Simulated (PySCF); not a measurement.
# C5H9NO2: NMR shifts at several levels of theory

Aim: compute the NMR shifts of C5H9NO2 (`O=[N+]([O-])C1CCCC1`) at several levels, and see how far they spread and what each costs.

Programs: PySCF 2.14.0, with density-fitted response routines of our own. Each step states its level of theory. These are calculated values for one molecule in the gas phase, unless marked as measured. Atoms count from 0, in the outputs and in this text.

**What was measured.**

From Pretsch, Buehlmann, Badertscher, Structure Determination of Organic Compounds, 4th ed. (2009), for a solution: ¹³C shift of C3 against TMS 87 ppm; ¹³C shift of C4, C7 against TMS 32.6 ppm; ¹³C shift of C5, C6 against TMS 24.8 ppm.

The runs below are set against these values where they give the same quantity.

## 1. The starting structure

17 atoms, charge 0, multiplicity 1; geometry from: GFN2-xTB.

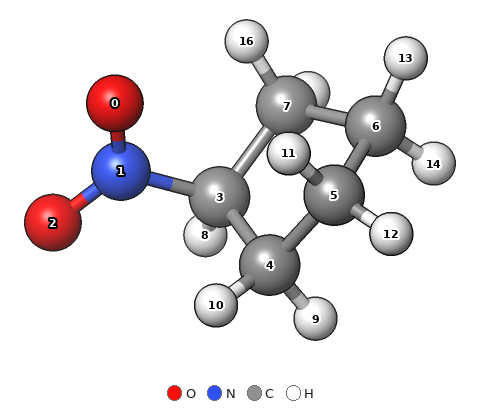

The starting geometry (oxygen red, nitrogen blue, carbon grey, hydrogen white), atoms numbered.

## 2. Optimising the geometry at PBE0-D3(BJ)/def2-SVP

The job: settings as JSON, then the geometry in Å.

```
{"job": {"xc": "PBE0", "basis": "def2-SVP", "d3": "d3bj", "grid": 1, "kind": "geom"}, "charge": 0, "multiplicity": 1}
O      1.545007     1.157492    -1.413239
N      1.901891     0.518131    -0.454809
O      3.035085     0.154860    -0.243605
C      0.880586     0.084150     0.528239
C      0.259931    -1.219081    -0.012119
C     -1.005632    -0.753057    -0.724240
C     -1.535848     0.324094     0.216508
C     -0.273715     1.087465     0.634353
H      1.420572    -0.080268     1.462389
H      0.002246    -1.864783     0.827924
H      0.945593    -1.763259    -0.661223
H     -0.750943    -0.311226    -1.688124
H     -1.713356    -1.563632    -0.885457
H     -2.267236     0.973907    -0.258495
H     -2.001975    -0.140876     1.086460
H     -0.354637     1.500420     1.638136
H     -0.094569     1.907692    -0.062608
```

Started as:

```console
$ OMP_NUM_THREADS=1 python probes_run.py task.json out
```

One launch serves the whole session: the jobs run in the order shown.

Log:

```text
step   0  E = -400.33469560  max force = 0.011065
step   1  E = -400.33611354  max force = 0.002237
step   2  E = -400.33613011  max force = 0.002028
step   3  E = -400.33613536  max force = 0.002200
step   4  E = -400.33616128  max force = 0.000866
step   5  E = -400.33616829  max force = 0.000418
optimisation converged
```

Wall time 62 s (1 thread of Intel Xeon Platinum 8488C, shared host); peak memory 0.73 GiB.

Along the way:

```
step  energy from step 0 (eV)  largest force component (eV/Å)
   0                   0.0000                          0.5690
   1                  -0.0386                          0.1150
   2                  -0.0390                          0.1043
   3                  -0.0392                          0.1131
   4                  -0.0399                          0.0445
   5                  -0.0401                          0.0215
```

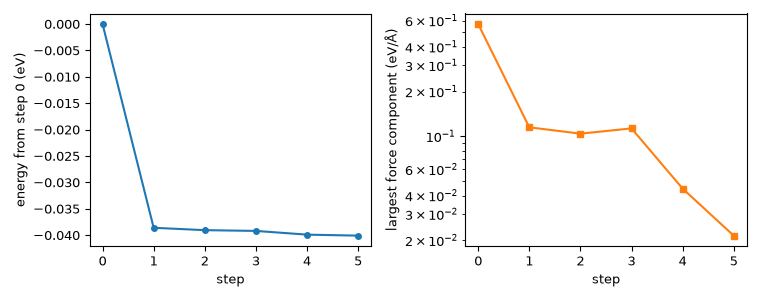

Energy and largest force along the relaxation.

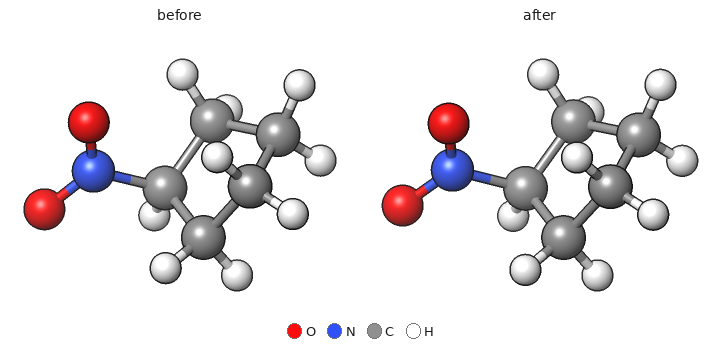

Before and after, at one scale.

Distances of close pairs at the start and the end, largest changes first:

```
  bond  before (Å)  after (Å)  change (Å)
 N1–C3       1.482      1.509      +0.026
C6–H13       1.088      1.100      +0.012
C6–H14       1.091      1.103      +0.012
C5–H12       1.088      1.100      +0.012
 C4–H9       1.090      1.102      +0.012
C5–H11       1.090      1.102      +0.011
C7–H15       1.088      1.099      +0.011
C4–H10       1.090      1.100      +0.010
```

The next job starts from the end point, and lists it.

```
                         at the end point                value
  point group (found at 0.08 Å tolerance)                   C1
rotational constants (GHz, main isotopes)  4.057, 1.559, 1.481
                        dipole moment (D)                 3.70
```

## 3. Nuclear shieldings: PBE0/def2-SVP

The job: settings as JSON, then the geometry in Å.

```
{"job": {"kind": "nmr", "xc": "PBE0", "basis": "def2-SVP", "pop": true}, "charge": 0, "multiplicity": 1}
O      1.584779     1.190836    -1.342047
N      1.955702     0.605622    -0.349514
O      3.100234     0.309890    -0.099289
C      0.911634     0.137398     0.633794
C      0.294833    -1.160768     0.082141
C     -0.973135    -0.701733    -0.629623
C     -1.506424     0.376726     0.308735
C     -0.248864     1.134526     0.759518
H      1.481593    -0.024337     1.555167
H      0.037733    -1.801276     0.941233
H      1.001503    -1.727002    -0.542195
H     -0.712370    -0.260145    -1.604670
H     -1.684388    -1.521649    -0.808848
H     -2.249110     1.037457    -0.161621
H     -1.997283    -0.096845     1.175715
H     -0.327135     1.529404     1.782238
H     -0.053665     1.982145     0.088204
```

With the program's defaults for keys left out, this is: GIAO PBE0/def2-SVP NMR shielding, non-relativistic, gas phase.

Log:

```text
coarse grid: 14248 points
cycle   1  E = -400.0061900359  dE =  1.415e+00  |g| = 1.154e+00  |ddm| = 4.393e+00
cycle   2  E = -399.5166770928  dE =  4.895e-01  |g| = 2.058e+00  |ddm| = 2.484e+00
cycle   3  E = -400.2538972713  dE = -7.372e-01  |g| = 9.784e-02  |ddm| = 1.650e+00
cycle   4  E = -400.2550606273  dE = -1.163e-03  |g| = 7.281e-02  |ddm| = 1.829e-01
cycle   5  E = -400.2563245665  dE = -1.264e-03  |g| = 1.177e-02  |ddm| = 8.571e-02
cycle   6  E = -400.2563538664  dE = -2.930e-05  |g| = 2.877e-03  |ddm| = 1.527e-02
cycle   7  E = -400.2563555239  dE = -1.657e-06  |g| = 5.445e-04  |ddm| = 3.892e-03
final grid: 137800 points
cycle   8  E = -400.3227420376  dE = -2.100e-05  |g| = 1.319e-02  |ddm| = 4.074e-02
cycle   9  E = -400.3226832882  dE =  5.875e-05  |g| = 2.210e-02  |ddm| = 3.031e-02
cycle  10  E = -400.3227772136  dE = -9.393e-05  |g| = 1.753e-03  |ddm| = 1.888e-02
cycle  11  E = -400.3227778953  dE = -6.818e-07  |g| = 2.520e-04  |ddm| = 1.748e-03
cycle  12  E = -400.3227779063  dE = -1.096e-08  |g| = 1.053e-04  |ddm| = 3.740e-04
cycle  13  E = -400.3227779073  dE = -9.956e-10  |g| = 8.285e-05  |ddm| = 1.543e-04
cycle  14  E = -400.3227779086  dE = -1.326e-09  |g| = 1.443e-05  |ddm| = 7.956e-05
cycle  15  E = -400.3227779087  dE = -4.400e-11  |g| = 2.264e-06  |ddm| = 1.593e-05
converged SCF energy = -400.3227779087

GIAO shielding tensors (ppm)
atom      isotropic    diamagn.    paramagn.     s11        s22        s33       span
  0 O     -252.909     393.089    -645.998   -619.077   -369.551    229.899    848.976
  1 N     -135.736     324.300    -460.036   -241.578   -236.924     71.294    312.872
  2 O     -294.070     388.728    -682.798   -683.445   -377.816    179.051    862.495
  3 C      109.977     252.341    -142.364     80.670     94.784    154.476     73.806
  4 C      156.831     246.039     -89.208    131.835    165.832    172.827     40.992
  5 C      168.214     246.505     -78.292    146.805    177.184    180.652     33.847
  6 C      166.686     247.896     -81.210    141.749    174.082    184.227     42.478
  7 C      165.217     248.724     -83.507    142.049    169.727    183.876     41.827
  8 H       27.041      31.889      -4.848     23.946     25.896     31.280      7.334
  9 H       29.747      30.704      -0.957     25.018     27.956     36.266     11.248
 10 H       29.523      30.230      -0.706     25.395     27.540     35.635     10.240
 11 H       29.666      31.075      -1.409     26.327     26.748     35.922      9.594
 12 H       29.954      29.086       0.868     25.467     26.971     37.425     11.958
 13 H       29.578      29.064       0.514     25.283     26.798     36.652     11.369
 14 H       30.179      30.261      -0.081     25.690     27.831     37.017     11.327
 15 H       29.625      29.499       0.126     24.793     27.642     36.439     11.646
 16 H       29.066      30.565      -1.500     25.624     26.547     35.025      9.401
```

Run time: 21 s. Hardware: 1 thread of Intel Xeon Platinum 8488C, shared host; peak memory 0.92 GiB.

The references, computed at this level on geometries of the same kind, shield at (ppm): ¹H TMS 31.34, ¹³C TMS 193.7, ¹⁵N NH3 269.8, ¹⁷O H2O 343.0. Their shielding less the atom's gives the shift. The references are single molecules in the gas phase, so shifts against H2O, NH3, PH3, H3PO4 or CFCl3 are not on the usual liquid scales and can be off by tens of ppm. Atoms listed in one row are averaged.

```
   atoms                        environment  σ (ppm)  δ (ppm)  measured
      C3                 sp3 CH bonded to N    110.0     83.7      87.0
  C4, C7                  sp3 CH2 in a ring    161.0     32.7      32.6
  C5, C6                  sp3 CH2 in a ring    167.4     26.3      24.8
      H8  hydrogen on an sp3 CH bonded to N    27.04     4.30         –
H10, H16   hydrogen on an sp3 CH2 in a ring    29.29     2.05         –
H11, H13   hydrogen on an sp3 CH2 in a ring    29.62     1.72         –
 H9, H15   hydrogen on an sp3 CH2 in a ring    29.69     1.66         –
H12, H14   hydrogen on an sp3 CH2 in a ring    30.07     1.28         –
      O2                 oxygen bonded to N   -294.1    637.1         –
      O0                 oxygen bonded to N   -252.9    596.0         –
      N1                     nitro nitrogen   -135.7    405.6         –
```

Measured data from: solution, not stated per compound (mostly CDCl3 or CCl4); Pretsch, Buehlmann, Badertscher, Structure Determination of Organic Compounds, 4th ed. (2009), against TMS.

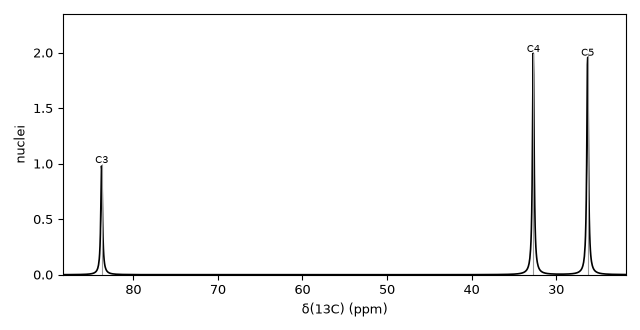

¹³C lines at the computed shifts, without couplings. Lines are broadened to a width of 0.23 ppm (Lorentzian).

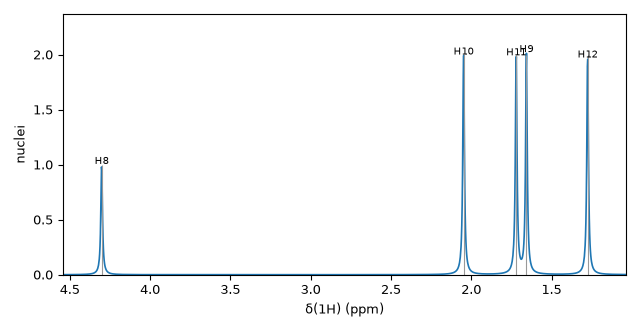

¹H lines at the computed shifts, without couplings. Lines are broadened to a width of 0.01 ppm (Lorentzian).

The run also stored atomic charges by several schemes (e):

```
 atoms  Mulliken    IAO  Hirshfeld  ESP fit
    O0     -0.25  -0.39      -0.19    -0.38
    N1      0.21   0.56       0.26     0.65
    O2     -0.25  -0.38      -0.20    -0.42
    C3     -0.09  -0.06       0.02     0.05
C4, C7      0.02  -0.26      -0.07    -0.12
C5, C6     -0.08  -0.25      -0.06    -0.06
```

IAO charges:

O0 -0.39; N1 0.56; O2 -0.38; C3 -0.06; C4 -0.25; C5 -0.25; C6 -0.25; C7 -0.27; H8 0.16; H9 0.14; H10 0.15; H11 0.14; H12 0.14; H13 0.14; H14 0.12; H15 0.14; H16 0.16

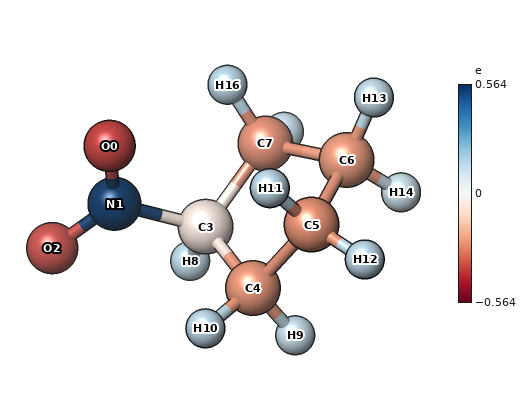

IAO charges, as colours on the atoms.

Mayer bond orders: O0–N1 1.56, N1–O2 1.55, N1–C3 0.81, C3–C4 1.05, C4–C5 1.04, C5–C6 1.07, C6–C7 1.08, C7–C3 1.01.

Ring of atoms C3, C4, C5, C6, C7: NICS(0) -4.5, NICS(1) -3.6, NICS(1)zz -4.6 ppm (means of both faces).

## 4. Shielding tensors: PBE0/def2-TZVP

Settings changed since step 3:

```diff
@@ -1,2 +1,2 @@
-{"job": {"kind": "nmr", "xc": "PBE0", "basis": "def2-SVP", "pop": true}, "charge": 0, "multiplicity": 1}
+{"job": {"kind": "nmr", "xc": "PBE0", "basis": "def2-TZVP", "pop": true}, "charge": 0, "multiplicity": 1}
 O      1.584779     1.190836    -1.342047
```

Method: GIAO PBE0/def2-TZVP NMR shielding, non-relativistic, gas phase.

Log:

```text
coarse grid: 14248 points
cycle   1  E = -400.5400060625  dE =  1.448e+00  |g| = 1.159e+00  |ddm| = 3.288e+00
cycle   2  E = -400.0316996760  dE =  5.083e-01  |g| = 2.147e+00  |ddm| = 1.959e+00
cycle   3  E = -400.7784027166  dE = -7.467e-01  |g| = 1.169e-01  |ddm| = 1.264e+00
cycle   4  E = -400.7795010884  dE = -1.098e-03  |g| = 9.848e-02  |ddm| = 2.224e-01
cycle   5  E = -400.7813575261  dE = -1.856e-03  |g| = 3.820e-02  |ddm| = 9.126e-02
cycle   6  E = -400.7815968208  dE = -2.393e-04  |g| = 1.254e-02  |ddm| = 3.626e-02
cycle   7  E = -400.7816271098  dE = -3.029e-05  |g| = 2.103e-03  |ddm| = 1.145e-02
cycle   8  E = -400.7816279675  dE = -8.577e-07  |g| = 5.019e-04  |ddm| = 2.888e-03
final grid: 137800 points
cycle   9  E = -400.7690244503  dE = -7.083e-05  |g| = 1.357e-02  |ddm| = 9.881e-02
cycle  10  E = -400.7689609813  dE =  6.347e-05  |g| = 2.308e-02  |ddm| = 2.401e-02
cycle  11  E = -400.7690589330  dE = -9.795e-05  |g| = 2.040e-03  |ddm| = 1.556e-02
cycle  12  E = -400.7690596807  dE = -7.477e-07  |g| = 6.699e-04  |ddm| = 1.641e-03
cycle  13  E = -400.7690597250  dE = -4.429e-08  |g| = 4.815e-04  |ddm| = 7.990e-04
cycle  14  E = -400.7690597682  dE = -4.319e-08  |g| = 6.784e-05  |ddm| = 3.969e-04
cycle  15  E = -400.7690597691  dE = -9.015e-10  |g| = 1.606e-05  |ddm| = 8.597e-05
converged SCF energy = -400.7690597691

GIAO shielding tensors (ppm)
atom      isotropic    diamagn.    paramagn.     s11        s22        s33       span
  0 O     -290.334     400.215    -690.549   -656.396   -408.506    193.900    850.296
  1 N     -165.160     304.144    -469.305   -276.929   -273.484     54.932    331.861
  2 O     -323.507     393.714    -717.221   -700.938   -407.488    137.904    838.841
  3 C       98.192     244.042    -145.850     69.439     81.832    143.306     73.867
  4 C      146.322     245.363     -99.041    120.233    155.506    163.226     42.993
  5 C      158.548     244.361     -85.813    136.559    167.613    171.472     34.913
  6 C      156.843     244.116     -87.273    131.169    164.564    174.796     43.627
  7 C      154.930     245.318     -90.388    131.197    159.219    174.372     43.175
  8 H       26.670      30.327      -3.656     23.630     25.772     30.609      6.978
  9 H       29.688      30.673      -0.985     24.882     28.093     36.087     11.205
 10 H       29.426      29.952      -0.525     25.452     27.547     35.280      9.828
 11 H       29.553      30.776      -1.223     26.220     26.820     35.619      9.400
 12 H       29.838      29.739       0.099     25.439     27.117     36.959     11.519
 13 H       29.458      29.438       0.019     25.271     26.926     36.176     10.905
 14 H       30.087      30.266      -0.179     25.379     28.048     36.835     11.456
 15 H       29.535      29.740      -0.204     24.764     27.722     36.120     11.356
 16 H       28.950      30.516      -1.566     25.657     26.538     34.655      8.998
```

Run time: 63 s. Hardware: 1 thread of Intel Xeon Platinum 8488C, shared host; peak memory 1.2 GiB.

Key values: δ C3 88.5, C4 36.0, C5 29.0, O2 656.1, H8 4.81, H10 2.29 ppm (means over like atoms).

## 5. Shielding tensors: PBE0/cc-pVDZ

Settings changed since step 4:

```diff
@@ -1,2 +1,2 @@
-{"job": {"kind": "nmr", "xc": "PBE0", "basis": "def2-TZVP", "pop": true}, "charge": 0, "multiplicity": 1}
+{"job": {"kind": "nmr", "xc": "PBE0", "basis": "cc-pVDZ", "pop": true}, "charge": 0, "multiplicity": 1}
 O      1.584779     1.190836    -1.342047
```

Method: GIAO PBE0/cc-pVDZ NMR shielding, non-relativistic, gas phase.

Log:

```text
coarse grid: 14248 points
cycle   1  E = -400.3847471010  dE =  1.510e+00  |g| = 1.155e+00  |ddm| = 7.419e+00
cycle   2  E = -399.8940077127  dE =  4.907e-01  |g| = 2.064e+00  |ddm| = 3.580e+00
cycle   3  E = -400.6307129972  dE = -7.367e-01  |g| = 1.055e-01  |ddm| = 2.338e+00
cycle   4  E = -400.6321755852  dE = -1.463e-03  |g| = 7.551e-02  |ddm| = 2.972e-01
cycle   5  E = -400.6335154412  dE = -1.340e-03  |g| = 1.379e-02  |ddm| = 1.221e-01
cycle   6  E = -400.6335506270  dE = -3.519e-05  |g| = 5.889e-03  |ddm| = 2.399e-02
cycle   7  E = -400.6335557158  dE = -5.089e-06  |g| = 3.066e-03  |ddm| = 8.913e-03
final grid: 137800 points
cycle   8  E = -400.6448235781  dE = -2.720e-06  |g| = 1.609e-02  |ddm| = 6.724e-02
cycle   9  E = -400.6446747500  dE =  1.488e-04  |g| = 3.197e-02  |ddm| = 5.737e-02
cycle  10  E = -400.6448708627  dE = -1.961e-04  |g| = 5.900e-03  |ddm| = 3.825e-02
cycle  11  E = -400.6448779410  dE = -7.078e-06  |g| = 7.823e-04  |ddm| = 7.221e-03
cycle  12  E = -400.6448780552  dE = -1.142e-07  |g| = 2.328e-04  |ddm| = 1.186e-03
cycle  13  E = -400.6448780656  dE = -1.041e-08  |g| = 3.917e-05  |ddm| = 3.001e-04
cycle  14  E = -400.6448780659  dE = -3.257e-10  |g| = 1.410e-05  |ddm| = 7.437e-05
converged SCF energy = -400.6448780659

GIAO shielding tensors (ppm)
atom      isotropic    diamagn.    paramagn.     s11        s22        s33       span
  0 O     -252.371     399.018    -651.389   -604.996   -369.494    217.377    822.374
  1 N     -138.503     312.829    -451.333   -245.403   -237.730     67.623    313.026
  2 O     -294.970     397.185    -692.155   -667.264   -378.665    161.020    828.284
  3 C      111.050     248.805    -137.755     82.538     95.609    155.003     72.465
  4 C      158.044     245.592     -87.548    133.315    166.670    174.148     40.834
  5 C      169.150     246.086     -76.936    147.992    178.125    181.333     33.341
  6 C      167.420     245.868     -78.448    142.574    174.811    184.875     42.301
  7 C      166.087     246.921     -80.834    142.820    170.853    184.589     41.769
  8 H       26.884      31.925      -5.041     23.796     25.845     31.010      7.213
  9 H       29.619      30.564      -0.945     24.867     27.909     36.081     11.213
 10 H       29.316      30.260      -0.943     25.301     27.510     35.138      9.837
 11 H       29.541      31.151      -1.610     26.203     26.637     35.783      9.580
 12 H       29.758      29.184       0.574     25.365     26.953     36.955     11.591
 13 H       29.392      29.081       0.311     25.210     26.786     36.181     10.972
 14 H       30.044      30.102      -0.058     25.483     27.828     36.822     11.339
 15 H       29.465      29.474      -0.008     24.698     27.586     36.112     11.414
 16 H       28.934      30.532      -1.598     25.616     26.458     34.729      9.113
```

It took 22 s on 1 thread of Intel Xeon Platinum 8488C, shared host; peak memory 0.92 GiB.

This run: δ C3 85.7, C4 34.7, C5 28.5, O2 638.3, H8 4.41, H10 2.16 ppm (means over like atoms).

## 6. Nuclear shieldings: PBE0/aug-cc-pVDZ

Settings changed since step 5:

```diff
@@ -1,2 +1,2 @@
-{"job": {"kind": "nmr", "xc": "PBE0", "basis": "cc-pVDZ", "pop": true}, "charge": 0, "multiplicity": 1}
+{"job": {"kind": "nmr", "xc": "PBE0", "basis": "aug-cc-pVDZ", "pop": true}, "charge": 0, "multiplicity": 1}
 O      1.584779     1.190836    -1.342047
```

Level: GIAO PBE0/aug-cc-pVDZ NMR shielding, non-relativistic, gas phase.

Log:

```text
coarse grid: 14248 points
cycle   1  E = -400.4296836344  dE =  1.483e+00  |g| = 1.114e+00  |ddm| = 1.334e+01
cycle   2  E = -399.9498967041  dE =  4.798e-01  |g| = 2.032e+00  |ddm| = 4.484e+00
cycle   3  E = -400.6605355365  dE = -7.106e-01  |g| = 1.066e-01  |ddm| = 2.743e+00
cycle   4  E = -400.6615265678  dE = -9.910e-04  |g| = 9.127e-02  |ddm| = 5.273e-01
cycle   5  E = -400.6631661983  dE = -1.640e-03  |g| = 3.625e-02  |ddm| = 2.386e-01
cycle   6  E = -400.6634022595  dE = -2.361e-04  |g| = 1.050e-02  |ddm| = 6.488e-02
cycle   7  E = -400.6634246737  dE = -2.241e-05  |g| = 1.757e-03  |ddm| = 2.292e-02
cycle   8  E = -400.6634253064  dE = -6.326e-07  |g| = 4.145e-04  |ddm| = 6.762e-03
final grid: 137800 points
cycle   9  E = -400.6747759067  dE = -3.298e-05  |g| = 1.296e-02  |ddm| = 4.782e-01
cycle  10  E = -400.6747143964  dE =  6.151e-05  |g| = 2.213e-02  |ddm| = 8.430e-02
cycle  11  E = -400.6748110448  dE = -9.665e-05  |g| = 1.872e-03  |ddm| = 4.174e-02
cycle  12  E = -400.6748117756  dE = -7.309e-07  |g| = 4.185e-04  |ddm| = 4.721e-03
cycle  13  E = -400.6748117853  dE = -9.621e-09  |g| = 3.609e-04  |ddm| = 1.043e-03
cycle  14  E = -400.6748118104  dE = -2.510e-08  |g| = 6.333e-05  |ddm| = 5.979e-04
cycle  15  E = -400.6748118112  dE = -8.071e-10  |g| = 1.521e-05  |ddm| = 1.602e-04
converged SCF energy = -400.6748118112

GIAO shielding tensors (ppm)
atom      isotropic    diamagn.    paramagn.     s11        s22        s33       span
  0 O     -248.758     390.176    -638.934   -589.210   -360.038    202.974    792.183
  1 N     -134.595     299.458    -434.053   -245.428   -234.290     75.931    321.359
  2 O     -278.418     396.193    -674.611   -628.976   -355.526    149.249    778.225
  3 C      110.571     215.036    -104.466     82.414     95.631    153.667     71.253
  4 C      156.319     211.114     -54.795    131.244    164.828    172.886     41.642
  5 C      167.785     214.889     -47.104    146.552    176.608    180.195     33.644
  6 C      166.261     212.522     -46.261    141.364    173.983    183.436     42.072
  7 C      164.742     220.965     -56.223    141.281    168.701    184.243     42.962
  8 H       26.462      27.067      -0.605     23.466     25.500     30.421      6.955
  9 H       29.549      25.872       3.677     24.754     27.889     36.004     11.250
 10 H       29.258      26.126       3.132     25.267     27.350     35.158      9.891
 11 H       29.433      26.824       2.608     26.057     26.699     35.542      9.485
 12 H       29.670      28.382       1.288     25.261     26.922     36.827     11.566
 13 H       29.285      28.154       1.132     25.048     26.751     36.056     11.008
 14 H       29.969      26.612       3.357     25.223     27.902     36.782     11.560
 15 H       29.360      26.609       2.752     24.555     27.510     36.016     11.460
 16 H       28.839      25.464       3.375     25.525     26.431     34.561      9.035
```

It took 52 s on 1 thread of Intel Xeon Platinum 8488C, shared host; peak memory 1.2 GiB.

This run: δ C3 84.5, C4 34.6, C5 28.1, O2 614.3, H8 4.93, H10 2.35 ppm (means over like atoms).

(Continued in part 2 of 2.)
